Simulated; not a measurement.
# A sum rule for CdS

Hawleyite (CdS) in the cubic space group F4̄3m, a = 5.825 Å. The response was computed with PBEsol, for independent particles, on a mesh of 10 × 10 × 10 k-points with the bands interpolated in between, with Gaussian lines of 0.17 eV full width.

All transitions between bands add to the electrons' share of the dielectric constant, ε∞, each weighted by the inverse of its energy.

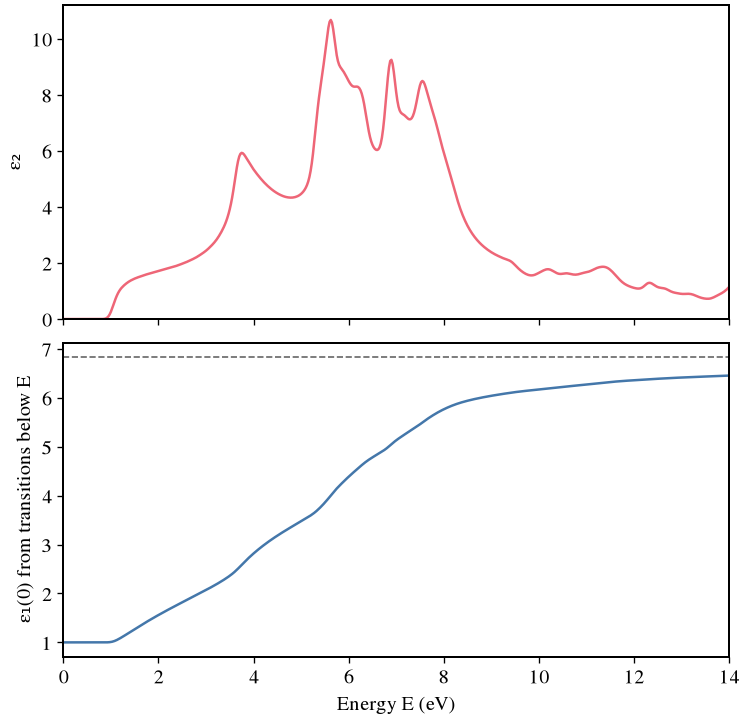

The lower curve adds up the transitions by ε₁(0) = 1 + (2/π) ∫ ε₂(E)/E dE, from zero to the energy on the axis. The dashed line marks where the run's own curve of ε₁ starts, 6.84. Half of what exceeds 1 is reached at 5.6 eV; transitions above 8 eV add 1.07. The integral ends at 6.46, so a small part comes from transitions beyond the plot. Weighted with E instead of 1/E, the same integral counts electrons: up to 14 eV it comes to 6.9 electrons for each CdS.

Without local fields ε∞ as a rule comes out larger than with them. The attraction between electron and hole is left out; it would move strength to lower energies. PBEsol as a rule gives too small a gap, and with it too large a dielectric constant.

Run time: 8.9 s on 4 threads of Arm Neoverse V2, shared host (SCF, optical response and bands, PBEsol, CdS, 2 atoms, k-mesh 7×7×7, cutoff 420 eV, dense mesh 10×10×10).
